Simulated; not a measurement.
## Run report: C3H5O2, molecular dynamics (part 1 of 2)

System: C3H5O2, multiplicity 2, SMILES [CH2]OC(C)=O.
Method: ROKS revPBE-d3bj/6-31G*.

The geometry comes from this level: PBE0-D4/def2-TZVP. Figures and captions count atoms from 1; the log counts them from 0 in places.

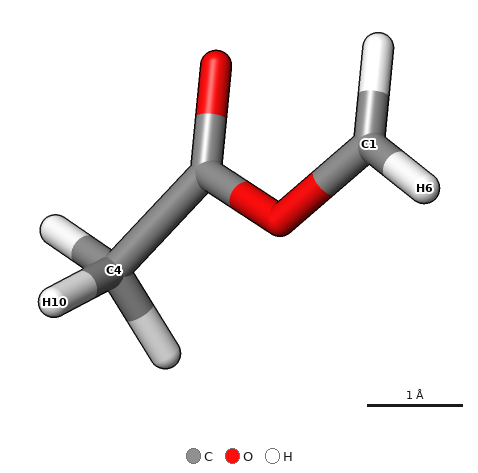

The structure as given in the input (stick view, seen at a tilt; atoms are numbered from 1 in the order of the input). Bond lengths as drawn: C–C 1.49 Å, C–H 1.08 to 1.09 Å and C–O 1.20 to 1.36 Å.

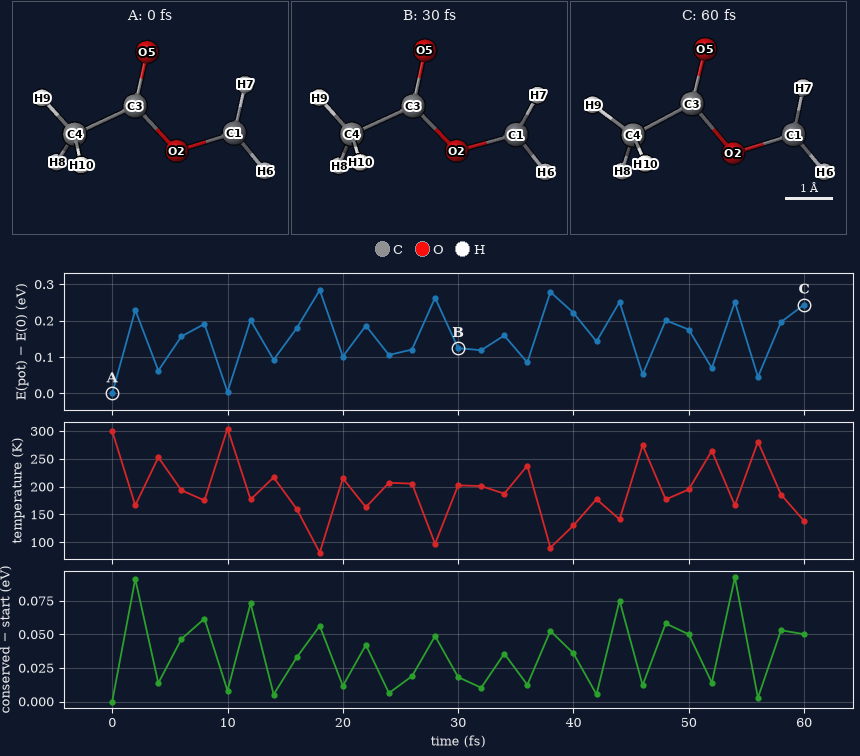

Frames of the molecular dynamics (ball-and-stick, seen at a tilt) above the curves, on which the letters mark them. The trajectory kept here has 31 frames over 60 fs. The temperature starts at 300 K, ranges from 81 to 305 K and averages 191 K over the second half. The potential energy ends 0.244 eV above its first value. The conserved quantity stays within 0.092 eV. After an unweighted best fit of the last frame on the first, the root-mean-square displacement is 0.18 Å, and H7 has moved furthest (0.34 Å).

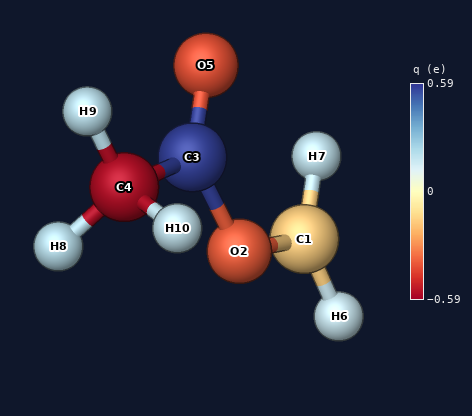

Mulliken charges, as the colour of each atom (ball-and-stick view, seen at an oblique angle; atoms are numbered from 1 in the order of the input). By element: C −0.55 to +0.56, O −0.40 to −0.38 and H +0.17 to +0.20 e.

These pictures come from the run below.

### Input
```yaml
crystal:
  periodic: [false, false, false]
  atoms:
    - {symbol: C, position_ang: [-0.267000, 1.882061, -0.647026]}
    - {symbol: O, position_ang: [-0.472125, 0.747056, 0.063789]}
    - {symbol: C, position_ang: [0.359673, -0.308516, -0.162123]}
    - {symbol: C, position_ang: [-0.017821, -1.462799, 0.706687]}
    - {symbol: O, position_ang: [1.255166, -0.273302, -0.955198]}
    - {symbol: H, position_ang: [-0.956872, 2.676603, -0.419924]}
    - {symbol: H, position_ang: [0.540285, 1.913769, -1.360387]}
    - {symbol: H, position_ang: [0.036663, -1.171454, 1.757479]}
    - {symbol: H, position_ang: [0.654026, -2.295311, 0.515081]}
    - {symbol: H, position_ang: [-1.048993, -1.759307, 0.504721]}
basis:
  gaussian: {orbitals: "6-31G*"}
magnetization: {spin_polarized: false, initial_magnetization: 1}
hamiltonian: {xc: {name: revPBE}, dispersion: d3bj}
md: {timestep: 2 fs, n_steps: 30, ensemble: nvt_nose_hoover, temperature: 300, initial_velocities: maxwell_boltzmann, seed: 744}
```

Command:
```bash
dft run in.yaml --threads 4 --pin off --events-out ev --progress --plain --max-ram 10444MiB
```

### The program's output
```
Functional definition: revPBE
  name "revPBE"
  cite "Zhang & Yang, Phys. Rev. Lett. 80, 890 (1998) doi:10.1103/PhysRevLett.80.890"
  cite "Perdew, Burke & Ernzerhof, Phys. Rev. Lett. 77, 3865 (1996) doi:10.1103/PhysRevLett.77.3865"
  parameter kappa = 1.245
  parameter beta = 0.06672455060314922
  exchange = pbe_x(kappa = kappa, mu = beta*pi^2/3)
  correlation = pbe_c(beta = beta)
987 factors; their error is unknown
mean field evaluation 1: about -7275.6265 eV, gradient 6.0e1 eV
mean field evaluation 2: about -7261.6369 eV, gradient 1.0e2 eV
mean field evaluation 4: about -7282.7691 eV, gradient 7.1e0 eV
mean field evaluation 8: about -7282.8710 eV, gradient 2.8e-1 eV
mean field evaluation 16: about -7282.8042 eV, gradient 1.4e-4 eV
mean field -7282.80415536 eV, -267.6381162477 hartree, gradient 6.8e-5 eV, S^2 0.750000; 0 other end points of the search recorded, 0 dependent functions left out
the calculation of the forces begins
reference -7282.80418045 eV, -267.6381171695 hartree; 20, 19 occupied and 65, 66 virtual orbitals, 987 factors
md step     0: t =     0.00 fs  T =   300.0 K  F+E_penalty+E_count = -7283.24040820 eV  E_kin = 0.310224 eV  conserved = -7282.93018420 eV  (34 SCF iters)
these checks for a lower state are left out or cut short: starts, cluster_reference, orbital_swaps, neighbouring_geometries, increment
987 factors; their error is unknown
mean field -7282.57464122 eV, -267.6296817585 hartree, gradient 1.5e-5 eV, S^2 0.750000; 0 other end points of the search recorded, 0 dependent functions left out
the calculation of the forces begins
reference -7282.57466642 eV, -267.6296826845 hartree; 20, 19 occupied and 65, 66 virtual orbitals, 987 factors
md step     1: t =     2.00 fs  T =   166.4 K  F+E_penalty+E_count = -7283.01096856 eV  E_kin = 0.172024 eV  conserved = -7282.83895260 eV  (33 SCF iters, 3 dispersion substeps)
[... from here on the SCF iterations and repeated set-up lines of each step are left out, up to the last step ...]
md step     2: t =     4.00 fs  T =   252.8 K  F+E_penalty+E_count = -7283.17777344 eV  E_kin = 0.261404 eV  conserved = -7282.91645052 eV  (33 SCF iters, 3 dispersion substeps)
md step     3: t =     6.00 fs  T =   193.5 K  F+E_penalty+E_count = -7283.08358157 eV  E_kin = 0.200112 eV  conserved = -7282.88366582 eV  (33 SCF iters, 3 dispersion substeps)
md step     4: t =     8.00 fs  T =   175.3 K  F+E_penalty+E_count = -7283.04943760 eV  E_kin = 0.181288 eV  conserved = -7282.86849185 eV  (35 SCF iters, 3 dispersion substeps)
md step     5: t =    10.00 fs  T =   304.5 K  F+E_penalty+E_count = -7283.23644712 eV  E_kin = 0.314904 eV  conserved = -7282.92215124 eV  (33 SCF iters, 3 dispersion substeps)
md step     6: t =    12.00 fs  T =   177.0 K  F+E_penalty+E_count = -7283.03923339 eV  E_kin = 0.183036 eV  conserved = -7282.85708491 eV  (34 SCF iters, 3 dispersion substeps)
md step     7: t =    14.00 fs  T =   216.7 K  F+E_penalty+E_count = -7283.14792053 eV  E_kin = 0.224115 eV  conserved = -7282.92498160 eV  (34 SCF iters, 3 dispersion substeps)
md step     8: t =    16.00 fs  T =   159.8 K  F+E_penalty+E_count = -7283.06106715 eV  E_kin = 0.165226 eV  conserved = -7282.89733921 eV  (34 SCF iters, 3 dispersion substeps)
md step     9: t =    18.00 fs  T =    81.4 K  F+E_penalty+E_count = -7282.95618063 eV  E_kin = 0.084123 eV  conserved = -7282.87380757 eV  (34 SCF iters, 3 dispersion substeps)
md step    10: t =    20.00 fs  T =   215.1 K  F+E_penalty+E_count = -7283.13886728 eV  E_kin = 0.222426 eV  conserved = -7282.91859251 eV  (34 SCF iters, 3 dispersion substeps)
md step    11: t =    22.00 fs  T =   163.2 K  F+E_penalty+E_count = -7283.05408059 eV  E_kin = 0.168746 eV  conserved = -7282.88804616 eV  (34 SCF iters, 3 dispersion substeps)
md step    12: t =    24.00 fs  T =   207.0 K  F+E_penalty+E_count = -7283.13466686 eV  E_kin = 0.214101 eV  conserved = -7282.92389593 eV  (35 SCF iters, 3 dispersion substeps)
md step    13: t =    26.00 fs  T =   205.5 K  F+E_penalty+E_count = -7283.11972156 eV  E_kin = 0.212479 eV  conserved = -7282.91131925 eV  (33 SCF iters, 3 dispersion substeps)
md step    14: t =    28.00 fs  T =    97.2 K  F+E_penalty+E_count = -7282.97737313 eV  E_kin = 0.100552 eV  conserved = -7282.88148722 eV  (34 SCF iters, 3 dispersion substeps)
md step    15: t =    30.00 fs  T =   202.4 K  F+E_penalty+E_count = -7283.11598555 eV  E_kin = 0.209307 eV  conserved = -7282.91201550 eV  (32 SCF iters, 3 dispersion substeps)
md step    16: t =    32.00 fs  T =   201.1 K  F+E_penalty+E_count = -7283.12156681 eV  E_kin = 0.207934 eV  conserved = -7282.91993379 eV  (32 SCF iters, 3 dispersion substeps)
md step    17: t =    34.00 fs  T =   187.5 K  F+E_penalty+E_count = -7283.08111525 eV  E_kin = 0.193860 eV  conserved = -7282.89454265 eV  (33 SCF iters, 3 dispersion substeps)
md step    18: t =    36.00 fs  T =   237.9 K  F+E_penalty+E_count = -7283.15529344 eV  E_kin = 0.245972 eV  conserved = -7282.91775961 eV  (32 SCF iters, 3 dispersion substeps)
md step    19: t =    38.00 fs  T =    90.3 K  F+E_penalty+E_count = -7282.96160863 eV  E_kin = 0.093353 eV  conserved = -7282.87761824 eV  (33 SCF iters, 3 dispersion substeps)
md step    20: t =    40.00 fs  T =   130.2 K  F+E_penalty+E_count = -7283.01895122 eV  E_kin = 0.134662 eV  conserved = -7282.89434192 eV  (39 SCF iters, 3 dispersion substeps)
md step    21: t =    42.00 fs  T =   177.5 K  F+E_penalty+E_count = -7283.09741441 eV  E_kin = 0.183590 eV  conserved = -7282.92491646 eV  (33 SCF iters, 3 dispersion substeps)
md step    22: t =    44.00 fs  T =   141.2 K  F+E_penalty+E_count = -7282.98885124 eV  E_kin = 0.146050 eV  conserved = -7282.85503290 eV  (33 SCF iters, 3 dispersion substeps)
md step    23: t =    46.00 fs  T =   274.5 K  F+E_penalty+E_count = -7283.18819310 eV  E_kin = 0.283891 eV  conserved = -7282.91811747 eV  (33 SCF iters, 3 dispersion substeps)
md step    24: t =    48.00 fs  T =   177.0 K  F+E_penalty+E_count = -7283.03954956 eV  E_kin = 0.183051 eV  conserved = -7282.87207295 eV  (33 SCF iters, 3 dispersion substeps)
md step    25: t =    50.00 fs  T =   195.0 K  F+E_penalty+E_count = -7283.06473357 eV  E_kin = 0.201670 eV  conserved = -7282.88015789 eV  (34 SCF iters, 3 dispersion substeps)
md step    26: t =    52.00 fs  T =   264.6 K  F+E_penalty+E_count = -7283.17075251 eV  E_kin = 0.273608 eV  conserved = -7282.91619336 eV  (34 SCF iters, 3 dispersion substeps)
md step    27: t =    54.00 fs  T =   166.4 K  F+E_penalty+E_count = -7282.98897642 eV  E_kin = 0.172108 eV  conserved = -7282.83779465 eV  (34 SCF iters, 3 dispersion substeps)
md step    28: t =    56.00 fs  T =   281.0 K  F+E_penalty+E_count = -7283.19498578 eV  E_kin = 0.290573 eV  conserved = -7282.92737578 eV  (34 SCF iters, 3 dispersion substeps)
md step    29: t =    58.00 fs  T =   185.8 K  F+E_penalty+E_count = -7283.04415531 eV  E_kin = 0.192131 eV  conserved = -7282.87715274 eV  (34 SCF iters, 3 dispersion substeps)
these checks for a lower state are left out or cut short: starts, cluster_reference, orbital_swaps, neighbouring_geometries, increment
987 factors; their error is unknown
mean field evaluation 256: about -7282.5639 eV, gradient 1.6e-4 eV
mean field -7282.56387118 eV, -267.6292859668 hartree, gradient 1.6e-5 eV, S^2 0.750000; 0 other end points of the search recorded, 0 dependent functions left out
the calculation of the forces begins
reference -7282.56389643 eV, -267.6292868946 hartree; 20, 19 occupied and 65, 66 virtual orbitals, 987 factors
987 factors; their error is unknown
mean field -7282.56387118 eV, -267.6292859668 hartree, gradient 2.3e-5 eV, S^2 0.750000; 2 other end points of the search recorded, 0 dependent functions left out
the calculation of the forces begins
reference -7282.56389643 eV, -267.6292868946 hartree; 20, 19 occupied and 65, 66 virtual orbitals, 987 factors
md step    30: t =    60.00 fs  T =   138.4 K  F+E_penalty+E_count = -7282.99643663 eV  E_kin = 0.143089 eV  conserved = -7282.88003917 eV  (48 SCF iters, 3 dispersion substeps)
Total energy: -7282.99646187 eV, -267.6451833816 hartree
Atom 0 at    -0.332270     1.871727    -0.685943 Å, force     0.871457    -1.019419    -0.053312 eV/Å
Atom 1 at    -0.437788     0.810357     0.179664 Å, force     0.844188    -0.778999    -0.593998 eV/Å
Atom 2 at     0.427142    -0.313376    -0.156648 Å, force    -0.821830    -0.038297     0.545246 eV/Å
Atom 3 at    -0.068534    -1.487023     0.667717 Å, force    -2.158215     0.030235    -0.517700 eV/Å
Atom 4 at     1.307819    -0.288674    -0.992856 Å, force    -0.168451     0.272242     0.041925 eV/Å
Atom 5 at    -1.043132     2.636767    -0.499200 Å, force    -0.630528     0.798554     0.014528 eV/Å
Atom 6 at     0.262339     1.664740    -1.579431 Å, force    -0.155671     0.453144    -0.063718 eV/Å
Atom 7 at    -0.264984    -1.118478     1.674025 Å, force    -0.142164     0.144563     0.477134 eV/Å
Atom 8 at     0.635960    -2.321314     0.761069 Å, force    -0.059614    -0.125842    -0.525372 eV/Å
Atom 9 at    -1.167698    -1.788451     0.261876 Å, force     2.420830     0.263818     0.675267 eV/Å
Dipole moment:    -0.307349    -0.092674     0.196602 e Å
```

### Trajectory as extended XYZ (Å, eV, eV/Å), 20 of the 31 frames kept, from step=0 to step=30
```
10
Properties=species:S:1:pos:R:3:forces:R:3 step=0 time_fs=0.0 energy=-7283.24041 temperature=300.0
C    -0.2670    1.8821   -0.6470    0.0342   0.3372  -0.1897
O    -0.4721    0.7471    0.0638   -0.9663   0.4343   0.6346
C     0.3597   -0.3085   -0.1621   -0.6259  -0.5438   0.7970
C    -0.0178   -1.4628    0.7067   -0.1265  -0.1204   0.1665
O     1.2552   -0.2733   -0.9552    1.7891   0.0004  -1.5513
H    -0.9569    2.6766   -0.4199   -0.2320   0.2759   0.0726
H     0.5403    1.9138   -1.3604    0.2659   0.0412  -0.2492
H     0.0367   -1.1715    1.7575    0.0044   0.0405   0.4035
H     0.6540   -2.2953    0.5151    0.2273  -0.3029  -0.0548
H    -1.0490   -1.7593    0.5047   -0.3704  -0.1624  -0.0292
10
Properties=species:S:1:pos:R:3:forces:R:3 step=2 time_fs=4.0 energy=-7283.17777 temperature=252.8
C    -0.2749    1.8796   -0.6434    0.3875   1.2805  -0.9861
O    -0.4790    0.7615    0.0752   -0.5557  -0.0035   0.4519
C     0.3553   -0.2975   -0.1696    0.0336  -1.1654   0.7359
C    -0.0177   -1.4711    0.7129    0.5893  -0.4467  -0.2812
O     1.2734   -0.2887   -0.9546    0.7515   0.3318  -0.9194
H    -0.9233    2.7227   -0.4317   -0.2136  -0.0742   0.2225
H     0.4672    1.9118   -1.4505   -0.1111  -0.2512   0.2734
H     0.0132   -1.1313    1.7813    0.0350  -0.6188  -0.4907
H     0.6637   -2.3394    0.4328   -0.4842   0.9744   0.7537
H    -1.0309   -1.7880    0.4466   -0.4321  -0.0268   0.2400
10
Properties=species:S:1:pos:R:3:forces:R:3 step=3 time_fs=6.0 energy=-7283.08358 temperature=193.5
C    -0.2763    1.8827   -0.6461   -0.3039   2.0126  -0.6672
O    -0.4847    0.7690    0.0827   -0.2143  -0.1765   0.2190
C     0.3524   -0.2973   -0.1693    0.6400  -1.0881   0.2456
C    -0.0092   -1.4761    0.7164   -2.4747  -0.1151  -1.2428
O     1.2862   -0.2954   -0.9583   -0.2264   0.4180  -0.1811
H    -0.9312    2.7591   -0.4219    0.4028  -0.8982   0.0093
H     0.4281    1.8986   -1.4852   -0.0648  -0.2654   0.2563
H     0.0037   -1.1429    1.7676    0.0155  -0.4845   0.0309
H     0.6393   -2.3062    0.4309    0.3457  -0.1179   0.4742
H    -1.1128   -1.8251    0.4139    1.8801   0.7150   0.8560
10
Properties=species:S:1:pos:R:3:forces:R:3 step=5 time_fs=10.0 energy=-7283.23645 temperature=304.5
C    -0.2823    1.9064   -0.6565    0.2405  -0.2201  -0.1000
O    -0.4968    0.7825    0.0986    0.5310  -0.3265  -0.4032
C     0.3543   -0.3064   -0.1678    1.2724  -0.3115  -0.4043
C    -0.0191   -1.4847    0.7107   -0.8929   0.1734  -0.8724
O     1.3080   -0.3056   -0.9655   -1.5826   0.4736   0.8883
H    -0.9054    2.7377   -0.4019   -0.4444   0.4552   0.1889
H     0.3494    1.8444   -1.5346    0.1580  -0.0632  -0.0998
H    -0.0131   -1.2103    1.7658    0.0844  -0.0066   0.3768
H     0.6611   -2.2955    0.4656    0.3302  -0.3047   0.2006
H    -1.0536   -1.8159    0.4459    0.3034   0.1302   0.2252
```

The run behind this (10 atoms in its input) took 27 s on 4 threads of AMD EPYC 7B13. The host was shared, so the time is rough. The program was a development build.
